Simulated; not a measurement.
# Al2O3 (R-3c): V_Al-V_O, q = −1

One charge state (−1) of a complex in Al2O3 (R-3c), run in a cell of 80 host atoms with 1 Al and 1 O taken out.

Method: plane-wave PAW DFT, PBEsol; relaxation and single points of a defect supercell at fixed charge in a uniform background.

## 1. Set-up

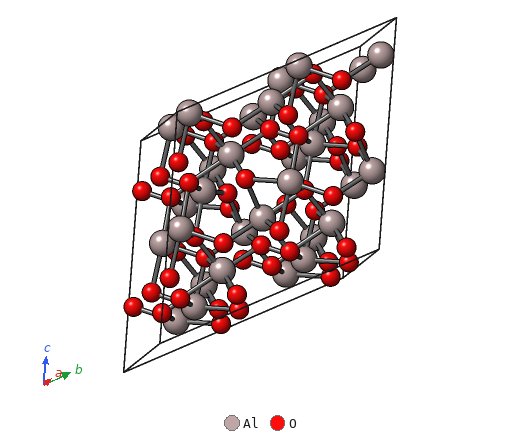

Start, viewed slightly off an axis; aluminium light grey, oxygen red. Some periodic images of atoms are drawn too.

The cell holds 78 atoms: 31 Al and 47 O. Its edges and angles: a = 10.278 Å, b = 10.278 Å, c = 10.278 Å, α = 55.3°, β = 55.3°, γ = 55.3°. It derives from Al2O3 (space group R-3c). Nearest the centre at fractional (0.526, 0.352, 0.449): O17 at 2.13 Å, O46 at 2.19 Å, Al51 at 2.24 Å, O19 at 2.24 Å, O25 at 2.24 Å, Al40 at 2.47 Å, Al52 at 2.69 Å, O15 at 2.75 Å. The cell carries charge −1.

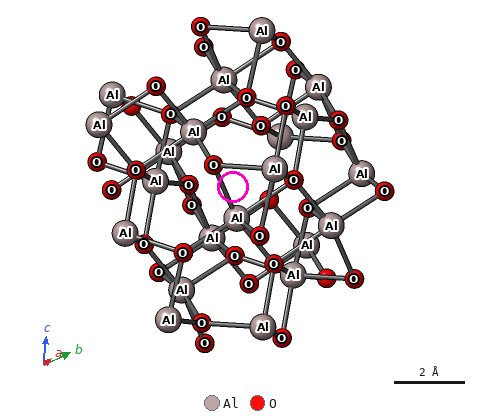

The atoms within 5 Å of the centre. A ring marks the centre wherever it is empty.

As a file:

```xyz
78
Lattice="4.7733 2.7559 8.6752 -4.7733 2.7559 8.6752 0.0000 -5.5117 8.6752" Properties=species:S:1:pos:R:3 pbc="T T T"
Al    0.0000    0.0000    8.4317
Al    0.0000    0.0000    1.9253
Al    0.0000    0.0000    4.5811
O     0.9268   -1.3779    5.4220
O     1.6567    0.1137    7.5908
O    -1.6567   -0.1137    5.4220
O     0.7299    1.4916    5.4220
O    -0.7299   -1.4916    7.5908
O    -0.9268    1.3779    7.5908
Al    0.0000   -2.7559   12.7694
Al    0.0000   -2.7559   15.4252
Al    0.0000   -2.7559    6.2629
Al    0.0000   -2.7559    8.9188
O     0.9268   -4.1338    9.7597
O     1.6567   -2.6422   11.9285
O    -1.6567   -2.8696    9.7597
O     0.7299   -1.2642    9.7597
O    -0.7299   -4.2475   11.9285
O    -0.9268   -1.3779   11.9285
Al   -2.3867    1.3779   12.7694
Al   -2.3867    1.3779   15.4252
Al   -2.3867    1.3779    6.2629
Al   -2.3867    1.3779    8.9188
O    -1.4598    0.0000    9.7597
O    -0.7299    1.4916   11.9285
O    -4.0434    1.2642    9.7597
O    -1.6567    2.8696    9.7597
O    -3.1166   -0.1137   11.9285
O    -3.3135    2.7559   11.9285
Al   -2.3867   -1.3779   17.1070
Al   -2.3867   -1.3779   19.7628
Al   -2.3867   -1.3779   10.6005
Al   -2.3867   -1.3779   13.2564
O    -1.4598   -2.7559   14.0973
O    -0.7299   -1.2642   16.2661
O    -4.0434   -1.4916   14.0973
O    -1.6567    0.1137   14.0973
O    -3.1166   -2.8696   16.2661
O    -3.3135    0.0000   16.2661
Al    2.3867    1.3779   12.7694
Al    2.3867    1.3779   15.4252
Al    2.3867    1.3779    6.2629
Al    2.3867    1.3779    8.9188
O     3.3135    0.0000    9.7597
O     4.0434    1.4916   11.9285
O     0.7299    1.2642    9.7597
O     3.1166    2.8696    9.7597
O     1.4598    2.7559   11.9285
Al    2.3867   -1.3779   17.1070
Al    2.3867   -1.3779   19.7628
Al    2.3867   -1.3779   10.6005
Al    2.3867   -1.3779   13.2564
O     3.3135   -2.7559   14.0973
O     4.0434   -1.2642   16.2661
O     0.7299   -1.4916   14.0973
O     3.1166    0.1137   14.0973
O     1.6567   -2.8696   16.2661
O     1.4598    0.0000   16.2661
Al    0.0000    2.7559   17.1070
Al    0.0000    2.7559   19.7628
Al    0.0000    2.7559   10.6005
Al    0.0000    2.7559   13.2564
O     0.9268    1.3779   14.0973
O     1.6567    2.8696   16.2661
O    -1.6567    2.6422   14.0973
O     0.7299    4.2475   14.0973
O    -0.7299    1.2642   16.2661
O    -0.9268    4.1338   16.2661
Al    0.0000    0.0000   21.4446
Al    0.0000    0.0000   24.1004
Al    0.0000    0.0000   14.9382
Al    0.0000    0.0000   17.5940
O     0.9268   -1.3779   18.4349
O     1.6567    0.1137   20.6037
O    -1.6567   -0.1137   18.4349
O     0.7299    1.4916   18.4349
O    -0.7299   -1.4916   20.6037
O    -0.9268    1.3779   20.6037
```

The host's dielectric constants go in as inputs: (3.29, 3.29, 3.26) for the electrons alone, (9.66, 9.66, 11.75) with the ions, from a response run on this crystal (DFPT, PBEsol) at that run's own cell.

The cell's shortest repeat is 9.5 Å.

## 2. Relaxation, PBEsol

Each atom starts 0.05 Å or so off its site in a random direction. Forces are taken at one point at (¼, ¼, ¼). The cell holds 1 electron more than the neutral one, with a uniform background that keeps it neutral on the whole.

Contents of qm1.relax/input.yaml:

```yaml
crystal:
  lattice:
    - [2.38665266, 1.37793456, 4.33762254]
    - [-2.38665266, 1.37793456, 4.33762254]
    - [0.0, -2.75586912, 4.33762254]
  atoms:
    - { symbol: Al, position: [0.6479532, 0.6479532, 0.6479532] }
    - { symbol: Al, position: [0.8520468, 0.8520468, 0.8520468] }
    - { symbol: Al, position: [0.1479532, 0.1479532, 0.1479532] }
    - { symbol: Al, position: [0.3520468, 0.3520468, 0.3520468] }
    - { symbol: O, position: [0.44416831, 0.05583169, 0.75] }
    - { symbol: O, position: [0.94416831, 0.25, 0.55583169] }
    - { symbol: O, position: [0.05583169, 0.75, 0.44416831] }
    - { symbol: O, position: [0.75, 0.44416831, 0.05583169] }
    - { symbol: O, position: [0.25, 0.55583169, 0.94416831] }
    - { symbol: O, position: [0.55583169, 0.94416831, 0.25] }
  supercell: [2, 2, 2]
  defects: [{ vacancy: 1 }, { vacancy: 48 }]
total_charge: -1
basis:
  ecutwfc: 420
  xc_grid: 2
hamiltonian:
  xc: pbesol
  pseudopotentials: { kind: paw, paw: { folder: soft_1 }, xc_functional: pbe }
kpoints:
  mp_grid: { grid: [1, 1, 1], shift: [0.25, 0.25, 0.25] }
scf:
  occupations: { method: fixed }
  max_iter: 80
output:
  forces: true
  charged_corrections:
    epsilon: [3.29, 3.29, 3.26]
    static_epsilon: [9.66, 9.66, 11.75]
    defect_position: [0.525512, 0.35197, 0.449054]
relax:
  f_tol: 0.02
  max_steps: 80
  random_displacement: { amplitude: 0.05, seed: 3601 }
checkpoint:
  write: "../qm1.relax.run"
  compress: false
  write_wavefunctions: true
  write_every: 100000
```

The run is started by

```bash
$ dft run input.yaml --threads 4 --pin off --max-ram 7536MiB --backend cpu --events-out ev --progress --plain --runs-dir out
```

Numbers of over 12 decimals in the logs are rounded to 6 here.

The program printed:

```text
[... repeated set-up lines and file paths are left out, and long positions are rounded to six places ...]
Engine: dft, aarch64-unknown-linux-gnu
Pseudopotentials: kind: paw
Pseudopotential: Al, paw, valence charge 3, recommended cutoff 420 eV (normal), soft_1/Al.paw
Pseudopotential: O, paw, valence charge 6, recommended cutoff 420 eV (normal), soft_1/O.paw
Functional definition: PBEsol
  exchange = pbesol_x
  correlation = pbesol_c
Crystal: 78 atoms, lattice volume = 684.717 Å³
Basis set: ecut = 420 eV, 13355 PW (Γ), exchange–correlation on 144×144×144 points (8 copies of the dense FFT grid, shifted against one another)
Bands: 266, of which v1, the nominal top of the filled ones, is band 188 counted from 1 (187 counted from 0)
Symmetry: 1 space group operations
k-points: 1
Non-local potential: Al, projectors of the file, l = 0: 2, l = 1: 2, l = 2: 1
Non-local potential: O, projectors of the file, l = 0: 2, l = 1: 2, l = 2: 1
PAW form: soft (Blöchl's): semilocal exchange-correlation on the pseudo side does not see the compensation charge
PAW frozen core: Al, regenerated for the run's functional, and the local potential with it (the file was generated under x = pbe(κ = 0.804, μ = 0.219515), c = pbe(β = 0.066725))
PAW frozen core: O, regenerated for the run's functional, and the local potential with it (the file was generated under x = pbe(κ = 0.804, μ = 0.219515), c = pbe(β = 0.066725))
PAW one-centre angular grid: Al, 110 points (default); XC on 64 Gauss nodes
PAW one-centre angular grid: O, 110 points (default); XC on 64 Gauss nodes
Initial density: superposition of atomic densities (chi_scale 0.1, normalization cell, long waves kept (reshape's long-wave potential 0.16 eV rms))
Initial wavefunctions: pseudopotential atomic-orbital guess
Functional: x = pbesol(κ = 0.804, μ = 0.123457), c = pbesol(β = 0.046)
SCF iter   1: F=—  HF=-42747.008575 eV  |F-HF|=—  |Δ(HF+E_count)|=         —  Δρ=1.13e-1  dr2=8.86e1  ethr=3.10e-3  ⟨swp⟩=5.0  Hψ=800  notcnv=0  defer=76
preconditioner: auto → Resta (q_TF=auto, 2.469 Å⁻¹)  ε∞=3.3  [insulator: Δε(μ)=3.064 eV  Ē_g=18.043 eV  n_scr=174 (ndim 8)  ℏωp=27.5 eV  f_vac=0.000  ε∞_Penn≈3.3]
SCF iter   2: F=—  HF=-42723.871508 eV  |F-HF|=—  |Δ(HF+E_count)|=    2.31e1  Δρ=4.20e-2  dr2=6.41e0  ethr=3.10e-3  ⟨swp⟩=3.0  Hψ=468  notcnv=0  defer=76
SCF iter   3: F=—  HF=-42722.488185 eV  |F-HF|=—  |Δ(HF+E_count)|=    1.38e0  Δρ=2.47e-2  dr2=3.81e0  ethr=1.71e-3  ⟨swp⟩=2.0  Hψ=276  notcnv=0  defer=76
SCF iter   4: F=—  HF=-42723.230240 eV  |F-HF|=—  |Δ(HF+E_count)|=   7.42e-1  Δρ=2.40e-2  dr2=4.56e0  ethr=1.01e-3  ⟨swp⟩=3.0  Hψ=365  notcnv=0  defer=76
SCF iter   5: F=—  HF=-42722.520287 eV  |F-HF|=—  |Δ(HF+E_count)|=   7.10e-1  Δρ=1.15e-2  dr2=1.57e0  ethr=1.01e-3  ⟨swp⟩=2.0  Hψ=422  notcnv=0  defer=75
SCF iter   6: F=—  HF=-42722.313317 eV  |F-HF|=—  |Δ(HF+E_count)|=   2.07e-1  Δρ=8.28e-3  dr2=8.56e-1  ethr=4.17e-4  ⟨swp⟩=2.0  Hψ=203  notcnv=0  defer=76
SCF iter   7: F=—  HF=-42722.213622 eV  |F-HF|=—  |Δ(HF+E_count)|=   9.97e-2  Δρ=6.23e-3  dr2=4.35e-1  ethr=2.28e-4  ⟨swp⟩=2.0  Hψ=203  notcnv=0  defer=76
SCF iter   8: F=—  HF=-42722.172268 eV  |F-HF|=—  |Δ(HF+E_count)|=   4.14e-2  Δρ=9.92e-3  dr2=1.21e0  ethr=1.16e-4  ⟨swp⟩=3.0  Hψ=420  notcnv=0  defer=76  recentre
SCF iter   9: F=—  HF=-42722.177212 eV  |F-HF|=—  |Δ(HF+E_count)|=   4.94e-3  Δρ=4.43e-3  dr2=2.54e-1  ethr=1.16e-4  ⟨swp⟩=2.0  Hψ=205  notcnv=0  defer=76
SCF iter  10: F=—  HF=-42722.164465 eV  |F-HF|=—  |Δ(HF+E_count)|=   1.27e-2  Δρ=3.59e-3  dr2=1.68e-1  ethr=6.76e-5  ⟨swp⟩=1.0  Hψ=274  notcnv=0  defer=74
SCF iter  11: F=—  HF=-42722.150401 eV  |F-HF|=—  |Δ(HF+E_count)|=   1.41e-2  Δρ=6.85e-4  dr2=6.37e-3  ethr=4.46e-5  ⟨swp⟩=2.0  Hψ=195  notcnv=0  defer=75
SCF iter  12: F=—  HF=-42722.150620 eV  |F-HF|=—  |Δ(HF+E_count)|=   2.19e-4  Δρ=1.98e-4  dr2=5.30e-4  ethr=1.69e-6  ⟨swp⟩=2.0  Hψ=193  notcnv=0  defer=75
SCF iter  13: F=—  HF=-42722.150697 eV  |F-HF|=—  |Δ(HF+E_count)|=   7.69e-5  Δρ=4.42e-4  dr2=2.48e-3  ethr=1.41e-7  ⟨swp⟩=2.0  Hψ=336  notcnv=0  defer=76
SCF iter  14: F=—  HF=-42722.150635 eV  |F-HF|=—  |Δ(HF+E_count)|=   6.23e-5  Δρ=2.55e-4  dr2=8.21e-4  ethr=1.41e-7  ⟨swp⟩=2.0  Hψ=335  notcnv=0  defer=75
SCF iter  15: F=-42722.150597 eV  HF=-42722.150599 eV  |F-HF|=1.36e-6  |Δ(HF+E_count)|=   3.61e-5  Δρ=1.41e-5  dr2=1.76e-6  ethr=2.66e-9  ⟨swp⟩=3.0  Hψ=764  notcnv=0
SCF 1 converged in 15 iterations: F = -42722.150597 eV  dr2 = 1.76e-6
  greatest PAW one-centre occupation: 0.860 electrons in one spin orbital (limit 2), on the O atom at site 24 (counted from 0), in its partial waves of l = 0
relax step   1: F+E_penalty+E_count = -42722.15059747 eV  Δ(F+E_penalty+E_count) = +0.000e0 eV  max|allowed force component| = 3.552e0 eV/Å  Δτ_max = 0.0000 Å  (15 SCF iters, dr2 threshold 1.00e-5 eV, accepted)
[... the SCF cycles and remarks between the steps are left out from here to the last step ...]
relax step   2: F+E_penalty+E_count = -42725.49322358 eV  Δ(F+E_penalty+E_count) = -3.343e0 eV  max|allowed force component| = 2.787e0 eV/Å  Δτ_max = 0.1167 Å  (6 SCF iters, dr2 threshold 1.00e-4 eV, accepted)
relax step   3: F+E_penalty+E_count = -42727.68207904 eV  Δ(F+E_penalty+E_count) = -2.189e0 eV  max|allowed force component| = 5.227e-1 eV/Å  Δτ_max = 0.2000 Å  (6 SCF iters, dr2 threshold 1.00e-4 eV, accepted)
relax step   4: F+E_penalty+E_count = -42727.75061274 eV  Δ(F+E_penalty+E_count) = -6.853e-2 eV  max|allowed force component| = 2.912e-1 eV/Å  Δτ_max = 0.0529 Å  (6 SCF iters, dr2 threshold 1.71e-5 eV, accepted)
relax step   5: F+E_penalty+E_count = -42727.78732064 eV  Δ(F+E_penalty+E_count) = -3.671e-2 eV  max|allowed force component| = 6.057e-2 eV/Å  Δτ_max = 0.0259 Å  (5 SCF iters, dr2 threshold 5.30e-6 eV, accepted)
SCF iter   1: F=—  HF=-42727.788103 eV  |F-HF|=—  |Δ(HF+E_count)|=         —  Δρ=2.99e-4  dr2=4.94e-4  ethr=1.41e-6  ⟨swp⟩=4.0  Hψ=521  notcnv=0  defer=76
SCF iter   2: F=—  HF=-42727.787986 eV  |F-HF|=—  |Δ(HF+E_count)|=   1.18e-4  Δρ=1.55e-4  dr2=1.34e-4  ethr=1.32e-7  ⟨swp⟩=3.0  Hψ=415  notcnv=0  defer=74
SCF iter   3: F=—  HF=-42727.787961 eV  |F-HF|=—  |Δ(HF+E_count)|=   2.46e-5  Δρ=5.90e-5  dr2=1.66e-5  ethr=3.56e-8  ⟨swp⟩=2.0  Hψ=333  notcnv=0  defer=74
SCF iter   4: F=—  HF=-42727.788421 eV  |F-HF|=—  |Δ(HF+E_count)|=   4.60e-4  Δρ=1.25e-5  dr2=8.36e-7  ethr=4.41e-9  ⟨swp⟩=2.0  Hψ=359  notcnv=0  defer=74
SCF iter   5: F=-42727.788421 eV  HF=-42727.788421 eV  |F-HF|=4.07e-8  |Δ(HF+E_count)|=   6.74e-8  Δρ=3.75e-6  dr2=7.98e-8  ethr=2.66e-11  ⟨swp⟩=5.0  Hψ=814  notcnv=0
SCF 6 converged in 5 iterations: F = -42727.788421 eV  dr2 = 7.98e-8
relax step   6: F+E_penalty+E_count = -42727.78842076 eV  Δ(F+E_penalty+E_count) = -1.100e-3 eV  max|allowed force component| = 1.003e-2 eV/Å  Δτ_max = 0.0044 Å  (5 SCF iters, accepted)
NSCF: frozen V_eff on 1 k-points
the band table was solved once a step of the walk had ended and its energy, with any forces and stress, was formed, with the checks that follow a solve (1410 applications of the Hamiltonian). They found nothing against the state; [...]
SCF converged after 5 iterations
Free energy (F): -42727.788421 eV
Harris-Foulkes:  -42727.788421 eV  (|F-HF|=4.07e-8)
Internal energy: -42727.788421 eV  (E = F + TS)
E sigma→0 (E₀):  -42727.788421 eV
Fermi energy:    7.984915 eV
--- Per-component energies (eV) ---
  E_band       = 318.705439
  E_kinetic    = 8905.987753
  E_local      = -16167.315933  (includes V_loc(G=0)·N_el)
  E_nonlocal   = 2771.622940
  E_hartree    = 6144.930376
  E_xc         = -4576.465185
  E_vxc        = -5299.664317  (∫ρ·V_xc dr)
  E_paw        = -21567.889129  (= ΣΔE_a)
  E_vpaw       = -2181.825362  (= ΣTr[D̂ρ^β])
  E_aug_tail   = 0.037235  (compensation charges beyond the density's cutoff)
  E_ewald      = -18240.948322
  E_core_change = 2.251843  (= ΣΔE_core)
  E_smearing   = -0.000000  (= −TS)
  E_closure    = -0.000000  (closes the sum)
  E_deformation_potential = -18.050597  (in the stress; not in F)
  Σ components = -42727.788421   (vs F -42727.788421, Δ=0.00e0)
--- Forces (eV/Å), atoms counted from 1 ---
  atom   1  Al     0.00160112     0.00211667    -0.00021023
  atom   2  Al     0.00052682    -0.00045765    -0.00289183
  [... 12 atoms left out ...]
  atom  15  O     -0.00260351     0.00466665     0.00122995
  [... 1 atom left out ...]
  atom  17  O     -0.00086754     0.00148838     0.00125636
  [... 1 atom left out ...]
  atom  19  O      0.00298421     0.00387922    -0.00287958
  [... 4 atoms left out ...]
  atom  24  O      0.00177348    -0.00020805     0.00263657
  atom  25  O      0.00258969    -0.00271737    -0.00219193
  [... 14 atoms left out ...]
  atom  40  Al     0.00431179     0.00638426     0.00169192
  [... 5 atoms left out ...]
  atom  46  O     -0.00197078    -0.00434694     0.00272760
  [... 1 atom left out ...]
  atom  48  O      0.00400440     0.00078397    -0.00042937
  [... 2 atoms left out ...]
  atom  51  Al     0.00146086    -0.00515384    -0.00165907
  atom  52  Al     0.00901049     0.00274613     0.00324957
  [... 26 atoms left out ...]
  max |Σ_I F_I| component: 5.73e-5 eV/Å
--- Charged-cell corrections in eV (Makov–Payne, q = -1.000 e, ε = [9.660, 9.660, 11.750]) ---
  F (periodic)     = -42727.788421  (uncorrected; the corrections below are reported, never added to it)
  E_corr1          = +0.228800  (monopole, q²α_M/2ε̄L, of the cell on which ε is isotropic)
  F Makov-Payne    = -42727.559621  (F + E_corr1; no measured alignment; for a localised charge, not one spread in a band: unchecked)
  no potential alignment in this run, which stands beside a crystal: run the host's input off dft write-host-input, and read the two finished runs by dft place-levels (neither reads a slab, a wire or a sheet, whose cell leaves a vacuum)
--- Band table (eV) ---
  k-point 0: bands = ["-11.9743", "-11.4605", "-11.2034", "-11.0237", [... 258 left out ...] "20.0505", "20.1087", "20.1268", "20.1449"]
--- Relaxed structure (6 steps of the walk, 6 accepted, 0 SCFs on fresh bases) ---
  F+E_penalty+E_count = -42727.78842076 eV   max|allowed force component| = 1.003e-2 eV/Å
  atoms:
    - { symbol: Al, position: [0.333438, 0.332325, 0.331966] }
    - { symbol: Al, position: [0.073537, 0.076566, 0.072019] }
    [... 12 atoms left out ...]
    - { symbol: O, position: [0.476470, 0.131314, 0.765366] }
    [... 1 atom left out ...]
    - { symbol: O, position: [0.372665, 0.206771, 0.534515] }
    [... 1 atom left out ...]
    - { symbol: O, position: [0.264578, 0.479871, 0.635761] }
    [... 4 atoms left out ...]
    - { symbol: O, position: [0.207047, 0.532259, 0.371183] }
    - { symbol: O, position: [0.479062, 0.639027, 0.262926] }
    [... 14 atoms left out ...]
    - { symbol: Al, position: [0.849693, 0.334872, 0.303525] }
    [... 5 atoms left out ...]
    - { symbol: O, position: [0.535575, 0.367563, 0.214295] }
    [... 1 atom left out ...]
    - { symbol: O, position: [0.781588, 0.470033, 0.124691] }
    [... 2 atoms left out ...]
    - { symbol: Al, position: [0.559056, 0.064773, 0.580523] }
    - { symbol: Al, position: [0.678082, 0.167982, 0.693771] }
    [... 26 atoms left out ...]
```

Wall time 86 s (4 threads of Arm Neoverse N1, shared host); peak memory 1.3 GiB; 5.4 min of CPU time.

Relaxation path:

| step | energy less that of the first step (eV) | largest force component (eV/Å) |
| --- | --- | --- |
| 1 | 0.0000 | 3.5519 |
| 2 | -3.3426 | 2.7868 |
| 3 | -5.5315 | 0.5227 |
| 4 | -5.6000 | 0.2912 |
| 5 | -5.6367 | 0.0606 |
| 6 | -5.6378 | 0.0100 |

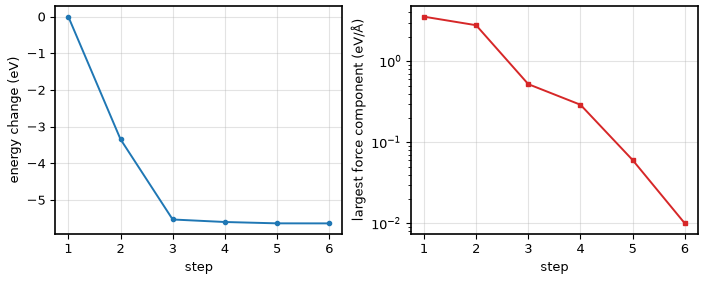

Energy and largest force along the relaxation.

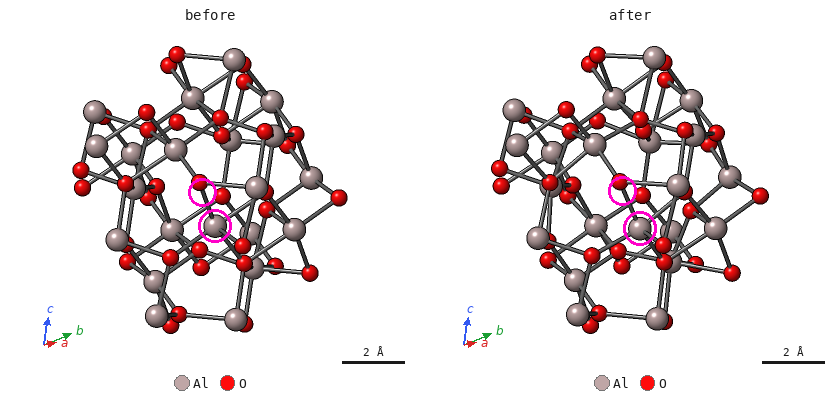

Before and after: the atoms that start within 5 Å of the centre. Al40, which moves most, is ringed if it is among them. A ring with no atom in it marks the empty centre.

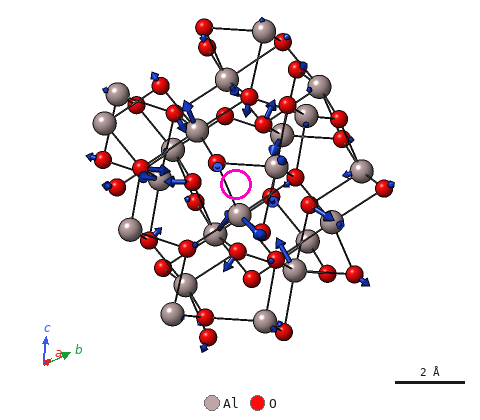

Displacements in the relaxation from the typed sites near the centre, exaggerated, the mean shift taken out; the longest in the cell stands for 0.26 Å. A ring marks the centre wherever it is empty.

The atoms that moved most (Å, from the sites as typed, ahead of the random displacement, the mean shift of all atoms taken out):

| atom | dx | dy | dz | length |
| --- | --- | --- | --- | --- |
| Al40 | 0.073 | 0.210 | 0.140 | 0.263 |
| Al1 | 0.007 | 0.002 | 0.223 | 0.223 |
| Al51 | -0.025 | -0.106 | -0.153 | 0.188 |
| Al61 | -0.003 | -0.175 | 0.014 | 0.176 |
| Al52 | 0.050 | -0.118 | 0.102 | 0.163 |
| Al32 | 0.135 | 0.081 | 0.025 | 0.159 |
| O24 | -0.091 | -0.012 | -0.126 | 0.156 |
| O25 | -0.032 | 0.137 | 0.052 | 0.150 |

The largest force component ends at 0.0100 eV/Å, within the tolerance of 0.02 eV/Å. The energy fell by 5.64 eV, counted from the randomly displaced start.

The atoms nearest to the centre after the run:

| atom | distance (Å) |
| --- | --- |
| O17 | 2.252 |
| O46 | 2.270 |
| Al51 | 2.344 |
| O19 | 2.368 |
| O25 | 2.369 |
| O15 | 2.649 |
| Al40 | 2.708 |
| Al52 | 2.840 |
| O55 | 2.881 |

(Part 1 of 2 ends here.)

[Logs are printed without paths, hosts, clocks, repeated set-up lines and the standing remarks that a program may print on its own settings, such as how far it seeks lower states.]

[Hosts, paths, dates, database ids (printed as entryN), source tags and the programs' standing remarks are cut or masked in the printed files.]

[A defect's name tells the site on which it was built; relaxed atoms can leave that site.]

[For some hosts the program warned that the k-mesh of the response run may be too coarse for force constants and the static dielectric constant; such warnings are not shown here.]
